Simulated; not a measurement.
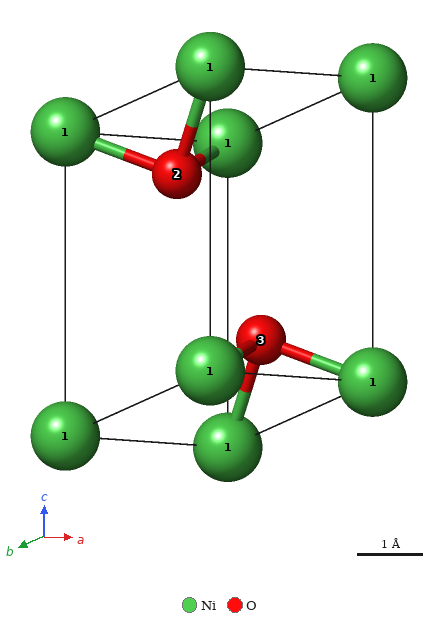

The input geometry (ball-and-stick view of the reduced cell, seen at an oblique angle; atoms are numbered from 1 in the order of the input). An atom can appear more than once, as a periodic image.

**NiO₂: geometry relaxation (part 1 of 3)**

The run: geometry relaxation of NiO₂ (3 atoms in the cell). Method and program: DFT LDA, scalar-relativistic, plane waves, PAW, spin-polarised.

The structure derives from an entry of the Crystallography Open Database. Figures and captions count atoms from 1; the log counts them from 0 in places.

Log:
```
Warning: checkpoint.read: spin seed differs: saved a3a5d16c3e81…, current f586ef76afa8…; the loaded state replaces the seed-built initial guess (but the starting_ns of a DFT+U solve that opens without the state's occupation matrices), so the run may converge into the producing seed's basin, or, where the symmetry group that follows from this deck's starting moments and starting_ns does not hold the saved magnetisation, lose that magnetisation at its first build. Where atoms have moved since the state was saved, this difference can also decide whether moments are moved with them. A self-consistent run of this deck without the state starts from its starting moments and, under a DFT+U term, its starting_ns
Engine: dft, aarch64-unknown-linux-gnu
Pseudopotentials: kind: paw
Pseudopotential: Ni, paw, valence charge 18, recommended cutoff 420 eV (normal), Ni.paw
Pseudopotential: O, paw, valence charge 6, recommended cutoff 420 eV (normal), O.paw
Functional definition: SPW92
  exchange = slater_x
  correlation = pw_c
Crystal: 3 atoms, lattice volume = 31.043 Å³
Basis set: ecut = 420 eV, 613 PW (Γ)
Bands: 20, of which v1, the nominal top of the filled ones, is band 15 counted from 1 (14 counted from 0)
Symmetry: 4 space group operations
Space group: C2/m (ITA 12), of the structure as read, at distance tolerance 3.1e-5 Å
Magnetic group: BNS 12.58 (UNI 65), of the structure as read, at distance tolerance 3.1e-5 Å
k-points: 429 of 1568
Non-local potential: Ni, projectors of the file, l = 0: 3, l = 1: 2, l = 2: 3, l = 3: 1
Non-local potential: O, projectors of the file, l = 0: 2, l = 1: 2, l = 2: 1
PAW form: soft (Blöchl's): semilocal exchange-correlation on the pseudo side does not see the compensation charge
PAW frozen core: Ni, regenerated for the run's functional, and the local potential with it (the file was generated under x = pbe(κ = 0.804, μ = 0.2195149727645171), c = pbe(β = 0.06672455060314922))
PAW frozen core: O, regenerated for the run's functional, and the local potential with it (the file was generated under x = pbe(κ = 0.804, μ = 0.2195149727645171), c = pbe(β = 0.06672455060314922))
PAW one-centre angular grid: Ni, 590 points (default); XC on 64 Gauss nodes
PAW one-centre angular grid: O, 110 points (default); XC on 64 Gauss nodes
Initial density: read from a saved state, or passed on in memory by an earlier SCF of this step, an earlier step, the calling program or the single point that the run made first
Stability of the state it starts from, as read at its close in the collinear treatment: not read negative (Ritz values of 1 − χ₀K, real part plus size of imaginary part, from 0.68 to 0.73, by its mixing steps under the symmetry group of the SCF that read it); its run was given moments
Starting moments: Σ|m| = 0.05 μB on 1 of 3 sites; this step starts from the density that it was given
Initial wavefunctions: pseudopotential atomic-orbital guess
Functional: x = slater, c = lda
iter 1 solved again at ethr=6.54e-8 eV; its pass at ethr=3.10e-3 eV (dr2=1.96e-5 eV) is discarded
SCF iter   1: F=—  HF=-6880.605511 eV  |F-HF|=—  |Δ(HF+E_count)|=         —  Δρ=9.25e-7 (↑8.43e-7 ↓9.25e-7)  dr2=7.48e-10  dr2_m=4.04e-12  M=0.000 μB ∫|m|=0.000 μB  β_m=0.30  ethr=6.54e-8  ⟨swp⟩=3.6  Hψ=123064  notcnv=0
eigensolver tolerance schedule: the retry pair's looser diagonalisation over-reported the residual by 26219.90 of it (diagonalisation noise at 1.24 of the residual, at the tolerance the schedule requests for it); recorded, not acted on — ethr = c·dr2/N_el stays at c = 1.0e-1
preconditioner: auto → none  [insulator: Δε(μ)=0.623 eV  Ē_g=13.620 eV  σ=0.050 eV  W_gap=1.00  n_scr=8 (ndim 8)  ℏωp=31.3 eV  f_vac=0.131  D(μ)=0.00/eV (n_scr^D=0)  ε∞_Penn≈6.3]
SCF iter   2: F=-6880.605511 eV  HF=-6880.605511 eV  |F-HF|=9.43e-10  |Δ(HF+E_count)|=   4.27e-8  Δρ=1.07e-6 (↑1.07e-6 ↓1.04e-6)  dr2=1.03e-9  dr2_m=2.30e-12  M=0.000 μB ∫|m|=0.000 μB  ethr=2.49e-12  ⟨swp⟩=6.2  Hψ=71768  notcnv=0
WARN: the starting moments were not kept: the SCF closed with an absolute magnetisation of 1.0e-6 μB, where they sum to 0.05 μB in size (1 site). That is at most 0.1 of that sum. Measured as dr2_m measures the in/out step, that magnetisation stands 4.4e-13 eV from none, at or under the dr2_threshold of 1.0e-7 eV: it is no larger than a step whose dr2_m would equal this threshold. The system may hold no moment; this SCF shows only that its start led to no more than that. This SCF took its magnetisation from a saved state (the deck's checkpoint.read, a session's seed or a resume), or from the single point or search that the run made first, and not from the starting moments. Where the run's atoms have moved since that state, how it is taken is a key of its own (checkpoint.density_extrapolation: follow_atoms, where typed, takes the whole of its magnetisation to them with its atoms, but for some exceptions; the density_extrapolation keyword of a session's seed is the same key). To be rid of a resumed run's state, run its deck in a fresh run directory. To be rid of the state of a single point that the run made first, give starting moments in the input or, where a deck that gives them still makes one, type scf.lower_state_search: off. To try another start, run it without that state.
SCF 1 converged in 2 iterations: F = -6880.605511 eV  dr2 = 1.03e-9
  greatest PAW one-centre occupation: 1.000 electrons in one spin orbital (limit 2), on the Ni atom at site 0 (counted from 0), in its partial waves of l = 1
relax step   1: F+E_penalty+E_count = -6880.60551088 eV  Δ(F+E_penalty+E_count) = +0.000e0 eV  max|allowed force component| = 2.434e0 eV/Å  Δτ_max = 0.0000 Å  P = -23.882 GPa  Ω = 31.043 Å³  fix = [volume]  reactions: volume -23.882 GPa  (2 SCF iters, dr2 threshold 1.00e-7 eV, accepted)
Basis set: ecut = 420 eV, 617 PW (Γ)
Initial density: handed on by an earlier stage of this run
Initial wavefunctions: those handed on with the density
iter 1 solved again at ethr=1.11e-3 eV; its pass at ethr=3.10e-3 eV (dr2=3.32e-1 eV) is discarded
SCF iter   1: F=—  HF=-6880.936273 eV  |F-HF|=—  |Δ(HF+E_count)|=         —  Δρ=1.94e-2 (↑1.94e-2 ↓1.94e-2)  dr2=3.29e-1  dr2_m=3.17e-8  M=0.000 μB ∫|m|=0.000 μB  β_m=0.30  ethr=1.11e-3  ⟨swp⟩=1.0  Hψ=86422  notcnv=0
preconditioner: auto → none  [insulator: Δε(μ)=0.799 eV  Ē_g=13.964 eV  σ=0.050 eV  W_gap=1.00  n_scr=8 (ndim 8)  ℏωp=31.3 eV  f_vac=0.171  D(μ)=0.00/eV (n_scr^D=0)  ε∞_Penn≈6.0]
SCF iter   2: F=—  HF=-6880.995773 eV  |F-HF|=—  |Δ(HF+E_count)|=   5.95e-2  Δρ=3.23e-2 (↑3.23e-2 ↓3.23e-2)  dr2=9.76e-1  dr2_m=1.64e-8  M=0.000 μB ∫|m|=0.000 μB  β_m=0.18  ethr=1.10e-3  ⟨swp⟩=2.8  Hψ=28412  notcnv=0  recentre
SCF iter   3: F=—  HF=-6880.898163 eV  |F-HF|=—  |Δ(HF+E_count)|=   9.76e-2  Δρ=6.78e-3 (↑6.78e-3 ↓6.78e-3)  dr2=2.28e-2  dr2_m=1.80e-8  M=0.000 μB ∫|m|=0.000 μB  β_m=0.30  ethr=1.10e-3  ⟨swp⟩=2.0  Hψ=27492  notcnv=0  defer=858
SCF iter   4: F=—  HF=-6880.892829 eV  |F-HF|=—  |Δ(HF+E_count)|=   5.33e-3  Δρ=1.45e-3 (↑1.45e-3 ↓1.45e-3)  dr2=6.01e-4  dr2_m=3.36e-9  M=0.000 μB ∫|m|=0.000 μB  β_m=0.41  ethr=7.59e-5  ⟨swp⟩=2.0  Hψ=26966  notcnv=0  defer=858
SCF iter   5: F=—  HF=-6880.892814 eV  |F-HF|=—  |Δ(HF+E_count)|=   1.53e-5  Δρ=4.90e-4 (↑4.89e-4 ↓4.90e-4)  dr2=1.07e-4  dr2_m=3.70e-10  M=0.000 μB ∫|m|=0.000 μB  β_m=0.51  ethr=2.00e-6  ⟨swp⟩=1.3  Hψ=18452  notcnv=0  defer=858
SCF iter   6: F=—  HF=-6880.892806 eV  |F-HF|=—  |Δ(HF+E_count)|=   8.36e-6  Δρ=6.01e-5 (↑6.01e-5 ↓6.01e-5)  dr2=1.83e-6  dr2_m=1.23e-11  M=0.000 μB ∫|m|=0.000 μB  β_m=0.58  ethr=3.55e-7  ⟨swp⟩=2.8  Hψ=27083  notcnv=0  defer=858
iter 7 did not close the SCF: its close was put off until two iterations running show no level that it waits for move by more than its bar (scf_convergence_deferred on its scf_iter line)
SCF iter   7: F=-6880.892806 eV  HF=-6880.892806 eV  |F-HF|=1.92e-7  |Δ(HF+E_count)|=   1.11e-7  Δρ=1.94e-5 (↑1.94e-5 ↓1.94e-5)  dr2=2.40e-7  dr2_m=1.05e-12  M=0.000 μB ∫|m|=0.000 μB  β_m=0.66  ethr=1.00e-9  ⟨swp⟩=8.6  Hψ=75073  notcnv=0
iter 8 did not close the SCF: its close was put off until two iterations running show no level that it waits for move by more than its bar (scf_convergence_deferred on its scf_iter line)
SCF iter   8: F=-6880.892806 eV  HF=-6880.892806 eV  |F-HF|=5.60e-9  |Δ(HF+E_count)|=   1.71e-8  Δρ=2.85e-6 (↑2.84e-6 ↓2.85e-6)  dr2=7.13e-9  dr2_m=7.58e-14  M=0.000 μB ∫|m|=0.000 μB  β_m=0.61  ethr=8.01e-10  ⟨swp⟩=2.8  Hψ=54405  notcnv=0
SCF iter   9: F=-6880.892806 eV  HF=-6880.892806 eV  |F-HF|=4.55e-10  |Δ(HF+E_count)|=  7.76e-10  Δρ=8.02e-7 (↑7.97e-7 ↓8.02e-7)  dr2=5.48e-10  dr2_m=1.68e-14  M=0.000 μB ∫|m|=0.000 μB  ethr=2.38e-11  ⟨swp⟩=1.1  Hψ=43121  notcnv=0
the starting moments were not kept: the SCF closed with an absolute magnetisation of 4.6e-8 μB, where they sum to 0.05 μB in size (1 site). That is at most 0.1 of that sum. Measured as dr2_m measures the in/out step, that magnetisation stands 1.8e-15 eV from none, at or under the dr2_threshold of 3.0e-7 eV: it is no larger than a step whose dr2_m would equal this threshold.
SCF 2 converged in 9 iterations: F = -6880.892806 eV  dr2 = 5.48e-10
relax step   2: F+E_penalty+E_count = -6880.89280591 eV  Δ(F+E_penalty+E_count) = -2.873e-1 eV  max|allowed force component| = 1.313e0 eV/Å  Δτ_max = 0.0756 Å  P = -15.764 GPa  Ω = 31.043 Å³  energy of the carried Pulay correction = +7.723e-17 eV  fix = [volume]  reactions: volume -15.764 GPa  (9 SCF iters, dr2 threshold 3.00e-7 eV, accepted)
iter 1 solved again at ethr=2.11e-3 eV; its pass at ethr=3.10e-3 eV (dr2=6.33e-1 eV) is discarded
SCF iter   1: F=—  HF=-6881.079396 eV  |F-HF|=—  |Δ(HF+E_count)|=         —  Δρ=2.76e-2 (↑2.76e-2 ↓2.76e-2)  dr2=6.31e-1  dr2_m=6.82e-6  M=0.000 μB ∫|m|=0.000 μB  β_m=0.30  ethr=2.11e-3  ⟨swp⟩=1.0  Hψ=102409  notcnv=0
preconditioner: auto → none  [insulator: Δε(μ)=1.046 eV  Ē_g=14.665 eV  σ=0.050 eV  W_gap=1.00  n_scr=10 (ndim 8)  ℏωp=31.3 eV  f_vac=0.233  D(μ)=0.00/eV (n_scr^D=0)  ε∞_Penn≈5.5]
SCF iter   2: F=—  HF=-6881.133437 eV  |F-HF|=—  |Δ(HF+E_count)|=   5.40e-2  Δρ=3.73e-2 (↑3.73e-2 ↓3.73e-2)  dr2=1.22e0  dr2_m=3.56e-6  M=0.000 μB ∫|m|=0.000 μB  β_m=0.16  ethr=2.10e-3  ⟨swp⟩=3.3  Hψ=30834  notcnv=0
SCF iter   3: F=—  HF=-6880.997638 eV  |F-HF|=—  |Δ(HF+E_count)|=   1.36e-1  Δρ=1.07e-2 (↑1.07e-2 ↓1.07e-2)  dr2=6.40e-2  dr2_m=3.39e-6  M=0.000 μB ∫|m|=0.000 μB  β_m=0.34  ethr=2.10e-3  ⟨swp⟩=2.0  Hψ=27412  notcnv=0  defer=854
SCF iter   4: F=—  HF=-6880.986089 eV  |F-HF|=—  |Δ(HF+E_count)|=   1.15e-2  Δρ=2.72e-3 (↑2.72e-3 ↓2.70e-3)  dr2=2.54e-3  dr2_m=6.99e-7  M=0.000 μB ∫|m|=0.000 μB  β_m=0.41  ethr=2.13e-4  ⟨swp⟩=3.0  Hψ=29006  notcnv=0  defer=858
SCF iter   5: F=—  HF=-6880.985930 eV  |F-HF|=—  |Δ(HF+E_count)|=   1.59e-4  Δρ=9.19e-4 (↑9.19e-4 ↓9.18e-4)  dr2=4.27e-4  dr2_m=7.87e-8  M=0.000 μB ∫|m|=0.000 μB  β_m=0.51  ethr=8.47e-6  ⟨swp⟩=2.6  Hψ=29681  notcnv=0  defer=858
SCF iter   6: F=—  HF=-6880.985903 eV  |F-HF|=—  |Δ(HF+E_count)|=   2.67e-5  Δρ=1.38e-4 (↑1.38e-4 ↓1.37e-4)  dr2=4.98e-6  dr2_m=5.32e-9  M=0.000 μB ∫|m|=0.000 μB  β_m=0.59  ethr=1.42e-6  ⟨swp⟩=1.8  Hψ=21660  notcnv=0  defer=858
SCF iter   7: F=—  HF=-6880.985895 eV  |F-HF|=—  |Δ(HF+E_count)|=   7.91e-6  Δρ=1.99e-5 (↑1.94e-5 ↓1.99e-5)  dr2=1.39e-7  dr2_m=2.32e-10  M=0.000 μB ∫|m|=0.000 μB  β_m=0.62  ethr=1.00e-9  ⟨swp⟩=8.3  Hψ=93800  notcnv=0
SCF iter   8: F=-6880.985895 eV  HF=-6880.985895 eV  |F-HF|=4.78e-9  |Δ(HF+E_count)|=   3.72e-8  Δρ=4.03e-6 (↑3.83e-6 ↓4.03e-6)  dr2=9.72e-9  dr2_m=1.49e-11  M=0.000 μB ∫|m|=0.000 μB  ethr=4.62e-10  ⟨swp⟩=2.0  Hψ=49768  notcnv=0
the starting moments were not kept: the SCF closed with an absolute magnetisation of 9.4e-7 μB, where they sum to 0.05 μB in size (1 site). That is at most 0.1 of that sum. Measured as dr2_m measures the in/out step, that magnetisation stands 6.0e-13 eV from none, at or under the dr2_threshold of 3.0e-7 eV: it is no larger than a step whose dr2_m would equal this threshold.
SCF 3 converged in 8 iterations: F = -6880.985895 eV  dr2 = 9.72e-9
  greatest PAW one-centre occupation: 1.001 electrons in one spin orbital (limit 2), on the Ni atom at site 0 (counted from 0), in its partial waves of l = 1
relax step   3: F+E_penalty+E_count = -6880.98589513 eV  Δ(F+E_penalty+E_count) = -9.309e-2 eV  max|allowed force component| = 6.838e-1 eV/Å  Δτ_max = 0.1182 Å  P = +5.254 GPa  Ω = 31.043 Å³  energy of the carried Pulay correction = +8.650e-15 eV  fix = [volume]  reactions: volume +5.254 GPa  (8 SCF iters, dr2 threshold 3.00e-7 eV, accepted)
Basis set: ecut = 420 eV, 621 PW (Γ)
iter 1 solved again at ethr=2.69e-4 eV; its pass at ethr=3.10e-3 eV (dr2=8.07e-2 eV) is discarded
SCF iter   1: F=—  HF=-6881.025555 eV  |F-HF|=—  |Δ(HF+E_count)|=         —  Δρ=9.64e-3 (↑9.64e-3 ↓9.62e-3)  dr2=7.93e-2  dr2_m=8.94e-7  M=0.000 μB ∫|m|=0.000 μB  β_m=0.30  ethr=2.69e-4  ⟨swp⟩=1.5  Hψ=96068  notcnv=0
preconditioner: auto → none  [insulator: Δε(μ)=0.870 eV  Ē_g=14.425 eV  σ=0.050 eV  W_gap=1.00  n_scr=10 (ndim 8)  ℏωp=31.3 eV  f_vac=0.215  D(μ)=0.00/eV (n_scr^D=0)  ε∞_Penn≈5.7]
SCF iter   2: F=—  HF=-6881.034559 eV  |F-HF|=—  |Δ(HF+E_count)|=   9.00e-3  Δρ=1.39e-2 (↑1.39e-2 ↓1.39e-2)  dr2=1.74e-1  dr2_m=4.48e-7  M=0.000 μB ∫|m|=0.000 μB  β_m=0.19  ethr=2.64e-4  ⟨swp⟩=3.3  Hψ=31986  notcnv=0  recentre
SCF iter   3: F=—  HF=-6881.015505 eV  |F-HF|=—  |Δ(HF+E_count)|=   1.91e-2  Δρ=3.26e-3 (↑3.26e-3 ↓3.24e-3)  dr2=4.81e-3  dr2_m=4.84e-7  M=0.000 μB ∫|m|=0.000 μB  β_m=0.30  ethr=2.64e-4  ⟨swp⟩=2.1  Hψ=27042  notcnv=0  defer=658
SCF iter   4: F=—  HF=-6881.014368 eV  |F-HF|=—  |Δ(HF+E_count)|=   1.14e-3  Δρ=9.52e-4 (↑9.52e-4 ↓9.43e-4)  dr2=2.01e-4  dr2_m=1.08e-7  M=0.000 μB ∫|m|=0.000 μB  β_m=0.41  ethr=1.60e-5  ⟨swp⟩=2.2  Hψ=27953  notcnv=0  defer=658
SCF iter   5: F=—  HF=-6881.014369 eV  |F-HF|=—  |Δ(HF+E_count)|=   1.02e-6  Δρ=3.36e-4 (↑3.36e-4 ↓3.35e-4)  dr2=5.22e-5  dr2_m=1.03e-8  M=0.000 μB ∫|m|=0.000 μB  β_m=0.45  ethr=6.72e-7  ⟨swp⟩=2.7  Hψ=27602  notcnv=0  defer=658
SCF iter   6: F=—  HF=-6881.014363 eV  |F-HF|=—  |Δ(HF+E_count)|=   5.93e-6  Δρ=3.90e-5 (↑3.89e-5 ↓3.90e-5)  dr2=4.87e-7  dr2_m=5.31e-10  M=0.000 μB ∫|m|=0.000 μB  β_m=0.56  ethr=1.74e-7  ⟨swp⟩=2.3  Hψ=24545  notcnv=0  defer=658
SCF iter   7: F=-6881.014362 eV  HF=-6881.014363 eV  |F-HF|=9.70e-8  |Δ(HF+E_count)|=   1.76e-7  Δρ=1.24e-5 (↑1.24e-5 ↓1.23e-5)  dr2=1.53e-7  dr2_m=3.92e-11  M=0.000 μB ∫|m|=0.000 μB  ethr=1.00e-9  ⟨swp⟩=8.4  Hψ=79227  notcnv=0
the starting moments were not kept: the SCF closed with an absolute magnetisation of 1.3e-6 μB, where they sum to 0.05 μB in size (1 site). That is at most 0.1 of that sum. Measured as dr2_m measures the in/out step, that magnetisation stands 1.0e-12 eV from none, at or under the dr2_threshold of 3.0e-7 eV: it is no larger than a step whose dr2_m would equal this threshold.
SCF 4 converged in 7 iterations: F = -6881.014362 eV  dr2 = 1.53e-7
relax step   4: F+E_penalty+E_count = -6881.01436244 eV  Δ(F+E_penalty+E_count) = -2.847e-2 eV  max|allowed force component| = 4.181e-2 eV/Å  Δτ_max = 0.0374 Å  P = -2.539 GPa  Ω = 31.043 Å³  energy of the carried Pulay correction = +3.089e-16 eV  fix = [volume]  reactions: volume -2.539 GPa  (7 SCF iters, dr2 threshold 3.00e-7 eV, accepted)
iter 1 solved again at ethr=8.19e-7 eV; its pass at ethr=3.10e-3 eV (dr2=2.46e-4 eV) is discarded
SCF iter   1: F=—  HF=-6881.014511 eV  |F-HF|=—  |Δ(HF+E_count)|=         —  Δρ=5.48e-4 (↑5.48e-4 ↓5.47e-4)  dr2=2.48e-4  dr2_m=8.95e-10  M=0.000 μB ∫|m|=0.000 μB  β_m=0.30  ethr=8.19e-7  ⟨swp⟩=1.0  Hψ=73500  notcnv=0
preconditioner: auto → none  [insulator: Δε(μ)=0.899 eV  Ē_g=14.436 eV  σ=0.050 eV  W_gap=1.00  n_scr=10 (ndim 8)  ℏωp=31.3 eV  f_vac=0.216  D(μ)=0.00/eV (n_scr^D=0)  ε∞_Penn≈5.7]
SCF iter   2: F=—  HF=-6881.014542 eV  |F-HF|=—  |Δ(HF+E_count)|=   3.09e-5  Δρ=7.73e-4 (↑7.73e-4 ↓7.72e-4)  dr2=5.33e-4  dr2_m=4.48e-10  M=0.000 μB ∫|m|=0.000 μB  β_m=0.19  ethr=8.19e-7  ⟨swp⟩=2.3  Hψ=23880  notcnv=0  recentre
SCF iter   3: F=—  HF=-6881.014483 eV  |F-HF|=—  |Δ(HF+E_count)|=   5.90e-5  Δρ=2.00e-4 (↑2.00e-4 ↓2.00e-4)  dr2=1.89e-5  dr2_m=4.83e-10  M=0.000 μB ∫|m|=0.000 μB  β_m=0.30  ethr=8.19e-7  ⟨swp⟩=2.0  Hψ=20224  notcnv=0
SCF iter   4: F=—  HF=-6881.014475 eV  |F-HF|=—  |Δ(HF+E_count)|=   7.46e-6  Δρ=4.63e-5 (↑4.63e-5 ↓4.61e-5)  dr2=4.91e-7  dr2_m=8.91e-11  M=0.000 μB ∫|m|=0.000 μB  β_m=0.45  ethr=6.31e-8  ⟨swp⟩=2.3  Hψ=25086  notcnv=0
SCF iter   5: F=-6881.014475 eV  HF=-6881.014475 eV  |F-HF|=4.09e-8  |Δ(HF+E_count)|=   3.89e-8  Δρ=1.14e-5 (↑1.14e-5 ↓1.14e-5)  dr2=5.54e-8  dr2_m=4.80e-12  M=0.000 μB ∫|m|=0.000 μB  ethr=4.44e-10  ⟨swp⟩=5.1  Hψ=74740  notcnv=0
the starting moments were not kept: the SCF closed with an absolute magnetisation of 2.2e-7 μB, where they sum to 0.05 μB in size (1 site). That is at most 0.1 of that sum. Measured as dr2_m measures the in/out step, that magnetisation stands 1.9e-14 eV from none, at or under the dr2_threshold of 1.3e-7 eV: it is no larger than a step whose dr2_m would equal this threshold.
SCF 5 converged in 5 iterations: F = -6881.014475 eV  dr2 = 5.54e-8
relax step   5: F+E_penalty+E_count = -6881.01447501 eV  Δ(F+E_penalty+E_count) = -1.126e-4 eV  max|allowed force component| = 1.263e-3 eV/Å  Δτ_max = 0.0022 Å  P = -2.170 GPa  Ω = 31.043 Å³  energy of the carried Pulay correction = +3.862e-16 eV  fix = [volume]  reactions: volume -2.170 GPa  (5 SCF iters, dr2 threshold 1.33e-7 eV, accepted)
Initial wavefunctions: pseudopotential atomic-orbital guess (no wavefunctions were taken with the density)
iter 1 solved again at ethr=1.37e-7 eV; its pass at ethr=3.10e-3 eV (dr2=4.12e-5 eV) is discarded
```

Cost: the LDA fixed-volume relaxation behind this (3 atoms in its input) needed 63 s of wall time on 4 threads of Arm Neoverse V2, with a peak memory of 0.69 GiB. Launch command: `dft run input.yaml --threads 4 --pin off --max-ram 9216MiB --backend cpu --events-out ev --progress --plain --runs-dir out`. The host was shared with other jobs. The program was a development build.
